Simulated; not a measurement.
# Phonons of InTe (Fm-3m) against volume, part 2 of 2

Wanted: mode Grüneisen parameters of InTe (Fm-3m).

DFT PBEsol, scalar-relativistic, plane waves, PAW; PAW set soft_1.

So far, highest frequency on the path or at a solved wavevector (cm⁻¹): step 2 (the dispersion) 125; step 4 (phonons at the other volume, volume ratio 0.97) 134.

## 5. Relaxing at another volume, volume ratio 1.03

The volume is scaled by 1.03 and held; symmetry leaves nothing to relax, so this is a single point. The modes can then be followed against volume.

input.yaml reads:

```yaml
crystal:
  lattice:
    - [0.0, 3.1088782209, 3.1088782209]
    - [3.1088782209, 0.0, 3.1088782209]
    - [3.1088782209, 3.1088782209, 0.0]
  atoms:
    - { symbol: In, position: [0.0, 0.0, 0.0] }
    - { symbol: Te, position: [0.5, 0.5, 0.5] }
kpoints:
  mp_grid: { grid: [12, 12, 12] }
hamiltonian:
  xc: pbesol
  pseudopotentials: { kind: paw, paw: { folder: soft_1 }, xc_functional: pbe }
scf:
  occupations: { method: methfessel_paxton, width: 0.2 }
output:
  forces: true
  stress: true
  eigenvalues: true
  write_density: true
  write_potential: true
  elf: true
  volumetric_format: npy
```

Run with:

```
dft run input.yaml --threads 4 --pin off --max-ram 10240MiB --backend cpu --events-out ev --progress --plain --runs-dir out
```

Numbers of over 12 decimals in the logs are rounded to 6 here.

The program printed:

```text
[...]
Crystal: 2 atoms, lattice volume = 60.095 Å³
Basis set: ecut = 420 eV, 1211 PW (Γ), exchange–correlation on 60×60×60 points (8 copies of the dense FFT grid, shifted against one another)
Bands: 19, of which v1, the nominal top of the filled ones, is band 15 counted from 1 (14 counted from 0)
Symmetry: 48 space group operations
[...]
k-points: 72 of 1728
[...]
--- Band table (eV; the first three rows and the last of 72) ---
  k-point 0: bands = [... 11 lower, 6.9608, 7.7730, 7.7730, 7.7730, 14.5725, 14.5725, 14.5725, 14.9077]
  k-point 1: bands = [... 11 lower, 6.2138, 7.7811, 7.7811, 8.4453, 13.9718, 14.0993, 14.0993, 14.9807]
  k-point 2: bands = [... 11 lower, 5.1733, 7.8077, 7.8077, 9.2477, 13.1557, 13.2905, 13.2905, 14.9886]
  k-point 71: bands = [... 11 lower, 3.9469, 5.0492, 5.0492, 9.6306, 11.8872, 14.6006, 14.6006, 17.3058]
[key lines of the parts left out:]
SCF converged after 8 iterations
Free energy (F): -12427.641741 eV
Fermi energy:    9.283619 eV
P = ⅓ Tr σ = -1.3175 GPa (-13.175 kbar)
```

It took 1.1 s on 4 threads of Intel Xeon Platinum 8488C (Sapphire Rapids), shared host; peak memory 0.46 GiB.

This step gave:

| Property | Result |
| --- | --- |
| pressure | -1.317 GPa |
| volume per atom | 30.05 Å³ |

The run ends at a pressure of -1.32 GPa.

## 6. Phonons at the other volume, volume ratio 1.03

The phonons are repeated at this volume on the same k and q meshes.

input.yaml, the sections that differ from step 5:

```yaml
output:
  eigenvalues: true
phonons:
  method: dfpt
  qmesh: [4, 4, 4]
  temperatures: { t_max: 1000, t_step: 50 }
  qpath:
    path:
      - [[0.0, 0.0, 0.0], [0.5, 0.0, 0.5], [0.625, 0.25, 0.625]]
      - [[0.375, 0.375, 0.75], [0.0, 0.0, 0.0], [0.5, 0.5, 0.5], [0.5, 0.25, 0.75], [0.5, 0.0, 0.5]]
    npoints: 10
# crystal, kpoints, hamiltonian, scf: as in step 5
```

The program printed:

```text
[...]
Crystal: 2 atoms, lattice volume = 60.095 Å³
Basis set: ecut = 420 eV, 1211 PW (Γ), exchange–correlation on 60×60×60 points (8 copies of the dense FFT grid, shifted against one another)
Bands: 19, of which v1, the nominal top of the filled ones, is band 15 counted from 1 (14 counted from 0)
Symmetry: 48 space group operations
k-points: 72 of 1728
[...]
k-point 71: bands = [... 11 lower, 3.9469, 5.0492, 5.0492, 9.6306, 11.8872, 14.6006, 14.6006, 17.3058]
[...]
ASR residual: 1.152e-4 → 0.000e0 eV/Å²; symmetrization residual: 1.627e-5 eV/Å²
  ASR residual per site (eV/Å²): 6.13e-5 1.15e-4
  Γ frequencies (cm⁻¹): 0.00 0.00 0.00 82.75 82.75 82.75
--- Phonons (arbitrary-q DFPT): 8 irreducible q on the 4×4×4 mesh ---
[...]
interpolated dispersion: 62 rows × 6 modes
[...]
[key lines of the parts left out:]
SCF converged after 10 iterations
Free energy (F): -12427.641741 eV
Fermi energy:    9.283630 eV
```

It took 4.6 min on 4 threads; peak memory 4.4 GiB; 18 min of CPU time.

Numbers from this step:

```yaml
sum_rule_residual_before_enforcement: 1.15e-4 eV/Å²
highest_frequency_on_the_path_or_at_a_solved_wavevector: 116.5 cm⁻¹
mean_frequency: 77.2 cm⁻¹
debye_temperature_second_moment: 150 K
logarithmic_mean_frequency: 72.6 cm⁻¹
highest_optical_mode_at_the_zone_centre_no_lo_to_term: 82.75 cm⁻¹
lowest_optical_zone_centre_mode: 82.75 cm⁻¹
lowest_mode_on_the_q_mesh_acoustic_modes_at_gamma_apart: 30.89 cm⁻¹
zero_point_energy_per_atom: 14.35 meV
heat_capacity_at_300_k: 24.63 J/(mol atoms K)
vibrational_entropy_at_300_k: 51.42 J/(mol atoms K)
```

Frequencies (cm⁻¹) solved at each irreducible wavevector; negative means imaginary. Frequencies by wavevector, by row:

| q in reciprocal lattice units | star | mode 1 | mode 2 | mode 3 | mode 4 | mode 5 | mode 6 |
| --- | --- | --- | --- | --- | --- | --- | --- |
| 0 0 0 | 1 | 0 | 0 | 0 | 82.8 | 82.8 | 82.8 |
| 0 0 0.25 | 8 | 42 | 42 | 49 | 87.5 | 91.7 | 91.7 |
| 0 0 -0.5 | 4 | 77.9 | 77.9 | 80.5 | 85.6 | 85.6 | 116.5 |
| 0 0.25 0.25 | 6 | 30.9 | 30.9 | 86.6 | 89.5 | 89.5 | 96.6 |
| 0 0.25 -0.5 | 24 | 53.4 | 56.8 | 71.9 | 95.8 | 98.8 | 105.1 |
| 0 0.25 -0.25 | 12 | 42.1 | 77.9 | 81.9 | 89 | 98.1 | 102.8 |
| 0 -0.5 -0.5 | 3 | 32.3 | 32.3 | 46.8 | 93.1 | 93.1 | 115.1 |
| 0.25 -0.5 -0.25 | 6 | 42.9 | 42.9 | 80.7 | 87.8 | 103.5 | 103.5 |

The highest optical mode at the zone centre (no LO-TO term) is 82.8 cm⁻¹, -8.7 cm⁻¹ against the base run.

## 7. Grüneisen parameters

The Grüneisen parameter of a mode is minus the logarithmic change of its frequency with volume, −d ln ω / d ln V; weighted by heat capacity it gives the expansion.

Numbers from this step:

```
bulk modulus : 48.6 GPa
```

The phonon branches at the labelled points (cm⁻¹):

| point | branch 1 | branch 2 | branch 3 | branch 4 | branch 5 | branch 6 |
| --- | --- | --- | --- | --- | --- | --- |
| Γ | 0 | 0 | 0 | 91 | 91 | 91 |
| X | 32 | 32 | 47 | 103 | 103 | 125 |
| U | 40 | 57 | 69 | 105 | 106 | 117 |
| jump to K | 40 | 57 | 69 | 105 | 106 | 117 |
| Γ | 0 | 0 | 0 | 91 | 91 | 91 |
| L | 84 | 84 | 89 | 91 | 91 | 122 |
| W | 43 | 43 | 87 | 94 | 113 | 113 |
| X | 32 | 32 | 47 | 103 | 103 | 125 |

The same for volume x 0.97:

| point | branch 1 | branch 2 | branch 3 | branch 4 | branch 5 | branch 6 |
| --- | --- | --- | --- | --- | --- | --- |
| Γ | 0 | 0 | 0 | 100 | 100 | 100 |
| X | 32 | 32 | 47 | 112 | 112 | 134 |
| U | 39 | 59 | 72 | 114 | 114 | 127 |
| K | 39 | 59 | 72 | 114 | 114 | 127 |
| Γ | 0 | 0 | 0 | 100 | 100 | 100 |
| L | 90 | 90 | 97 | 97 | 98 | 128 |
| W | 43 | 43 | 93 | 99 | 124 | 124 |
| X | 32 | 32 | 47 | 112 | 112 | 134 |

The same for volume x 1.03:

| point | branch 1 | branch 2 | branch 3 | branch 4 | branch 5 | branch 6 |
| --- | --- | --- | --- | --- | --- | --- |
| Γ | 0 | 0 | 0 | 83 | 83 | 83 |
| X | 32 | 32 | 47 | 93 | 93 | 115 |
| U | 40 | 54 | 67 | 96 | 97 | 107 |
| K | 40 | 54 | 67 | 96 | 97 | 107 |
| Γ | 0 | 0 | 0 | 83 | 83 | 83 |
| L | 78 | 78 | 80 | 86 | 86 | 116 |
| W | 43 | 43 | 81 | 88 | 104 | 104 |
| X | 32 | 32 | 47 | 93 | 93 | 115 |

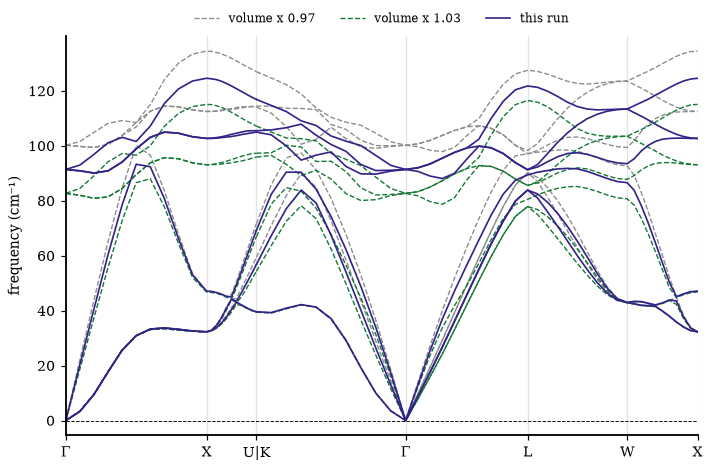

Phonon branches along the path; dashed: volume x 0.97 and volume x 1.03.

Mode Grueneisen parameter -dln(w)/dln(V), modes matched by rank; at Γ the acoustic branches take the value of a neighbouring point of the path. The mode Grüneisen parameters at the labelled points ():

| point | branch 1 | branch 2 | branch 3 | branch 4 | branch 5 | branch 6 |
| --- | --- | --- | --- | --- | --- | --- |
| Γ | 0.00 | 0.00 | 2.78 | 3.20 | 3.20 | 3.20 |
| X | -0.05 | -0.05 | 0.11 | 3.15 | 3.15 | 2.60 |
| U | -0.04 | 1.50 | 1.13 | 2.90 | 2.71 | 2.82 |
| jump to K | -0.04 | 1.50 | 1.13 | 2.90 | 2.71 | 2.82 |
| Γ | 3.63 | 3.60 | 2.30 | 3.20 | 3.20 | 3.20 |
| L | 2.44 | 2.44 | 3.12 | 2.10 | 2.30 | 1.50 |
| W | -0.04 | -0.04 | 2.31 | 2.07 | 2.96 | 2.96 |
| X | -0.05 | -0.05 | 0.11 | 3.15 | 3.15 | 2.60 |

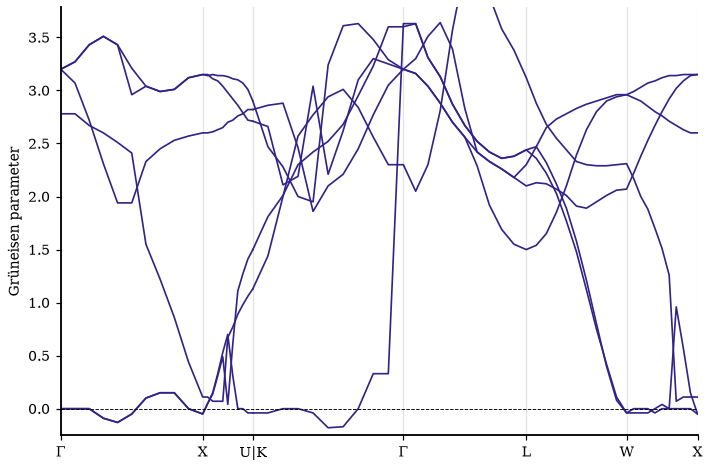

Mode grüneisen parameters along the path.

(dS/dlnV)/C_V. The thermodynamic Grueneisen parameter by temperature:

| temperature (K) | thermodynamic Grueneisen parameter |
| --- | --- |
| 50 | 1.91 |
| 100 | 2.03 |
| 150 | 2.05 |
| 200 | 2.06 |
| 250 | 2.07 |
| 300 | 2.07 |
| 350 | 2.07 |
| 400 | 2.07 |
| 450 | 2.07 |
| 500 | 2.07 |
| 550 | 2.07 |
| 600 | 2.07 |
| 650 | 2.07 |
| 700 | 2.07 |
| 750 | 2.07 |
| 800 | 2.07 |
| 850 | 2.07 |
| 900 | 2.07 |
| 950 | 2.07 |
| 1000 | 2.07 |

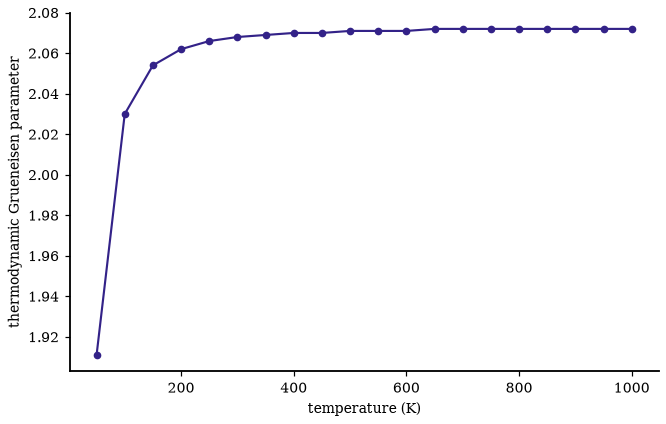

Thermodynamic Grueneisen parameter, plotted against temperature.

Gamma C_V/(B V) at the static volume. The volume expansion by temperature:

| temperature (K) | volume expansion (1e-6/K) |
| --- | --- |
| 50 | 35.3 |
| 100 | 52.3 |
| 150 | 56.7 |
| 200 | 58.3 |
| 250 | 59.1 |
| 300 | 59.5 |
| 350 | 59.8 |
| 400 | 60.0 |
| 450 | 60.1 |
| 500 | 60.2 |
| 550 | 60.2 |
| 600 | 60.3 |
| 650 | 60.3 |
| 700 | 60.4 |
| 750 | 60.4 |
| 800 | 60.4 |
| 850 | 60.4 |
| 900 | 60.4 |
| 950 | 60.4 |
| 1000 | 60.5 |

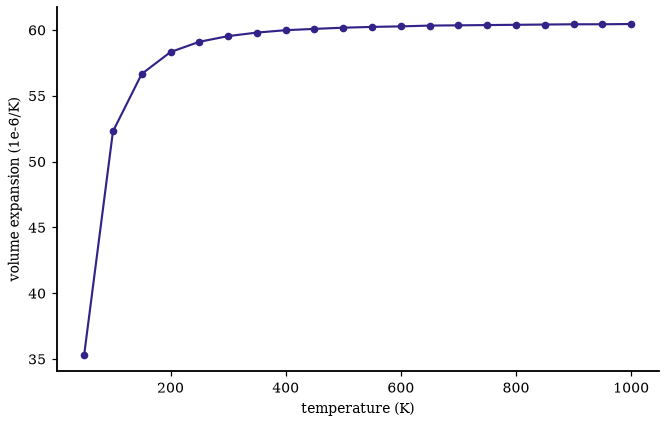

Volume expansion against temperature.

## 8. Results

```yaml
bulk_modulus: 48.6 GPa
thermodynamic_grueneisen_parameter_at_300_k: 2.068
volume_expansion_at_300_k_estimated: 59.54 × 10⁻⁶ K⁻¹
```

What this shows: By this estimate the volume grows by 59.5 × 10⁻⁶ per kelvin at 300 K. The highest optical mode at Γ goes from 100 to 83 cm⁻¹ as the cell grows, a Grüneisen parameter of 3.19. Mode parameters on the path run from -0.18 to 4.2, with a median of 2.4. Branches are matched by rank, so values near crossings are rough. The expansion is the Grüneisen estimate at the static volume, with the static bulk modulus. With no gap, or one that is small against the smearing, the frequencies hang on the k mesh and the smearing, most of all near Kohn anomalies. The phonon runs are without spin polarisation, although the cell has an odd electron count. Spin-orbit coupling is left out, which can matter for the heavy elements here. The PAW files were made for PBE and serve the other functionals too. A phonon run warned that its eigensolver left some bands unconverged in a pass.

[Logs are printed without paths, hosts, clocks, repeated set-up lines and the standing remarks that a program may print on its own settings, such as how far it seeks lower states.]

[Hosts, paths, dates, database ids (printed as entryN), source tags and the programs' standing remarks are cut or masked in the printed files.]
